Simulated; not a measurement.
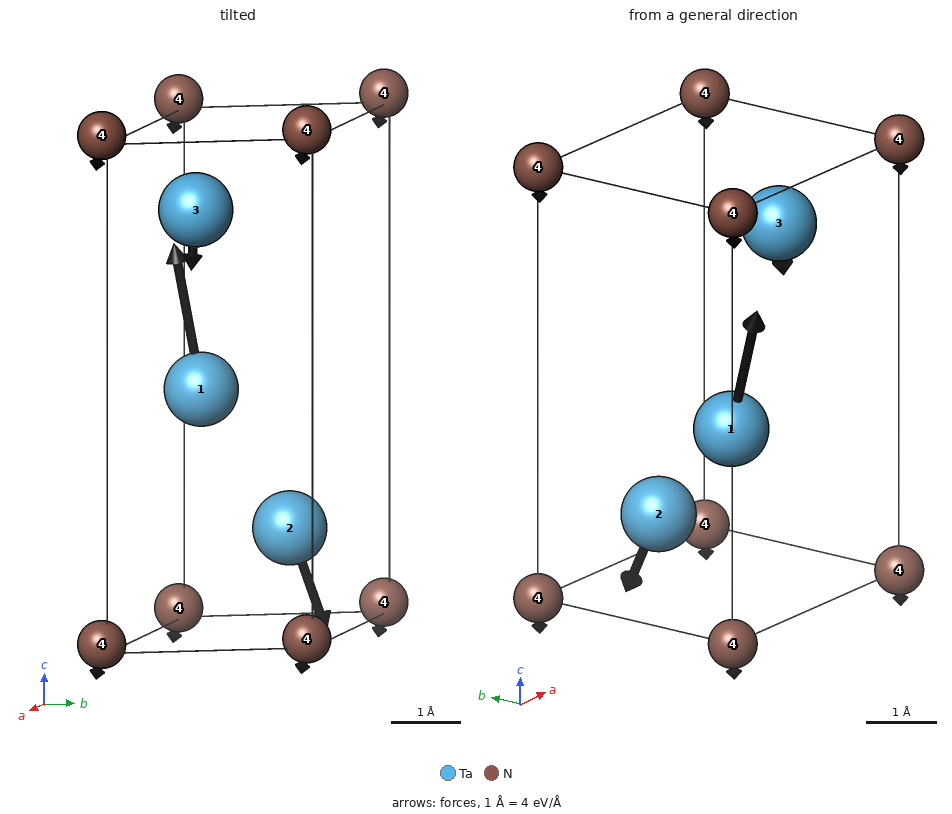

View slightly off an axis and from a general direction, drawn as a spheres-only model. The wireframe shows the simulation cell. The arrows are the computed forces on the atoms.

System: Ta$_{3}$N. Electronic-structure method: unnamed code, DFT PBE, scalar-relativistic, plane waves, PAW. Parameters: 420 eV cutoff, k-grid 12×12×6, Gaussian smearing of 0.15 eV, no spin polarisation.

Q: Judging by the arrows, is the geometry relaxed?

A: No. The atoms still feel forces of up to about 6.8 eV/Å, far above a usual threshold of 0.01 to 0.03 eV/Å.

Q: Where does the largest force act?

A: Ta1, about 6.8 eV/Å.

The initial geometry was a structure listed in the Materials Project. The cell was then strained or its atoms displaced on purpose. The program was used for an electronic-structure calculation on it.

Time and hardware: the PBE single point behind this (4 atoms in its input) needed 8.8 s of wall time on 2 threads of AMD EPYC 9R45 (Zen 5), with a peak memory of 0.82 GiB. The host was shared with other jobs. The program was a development build.
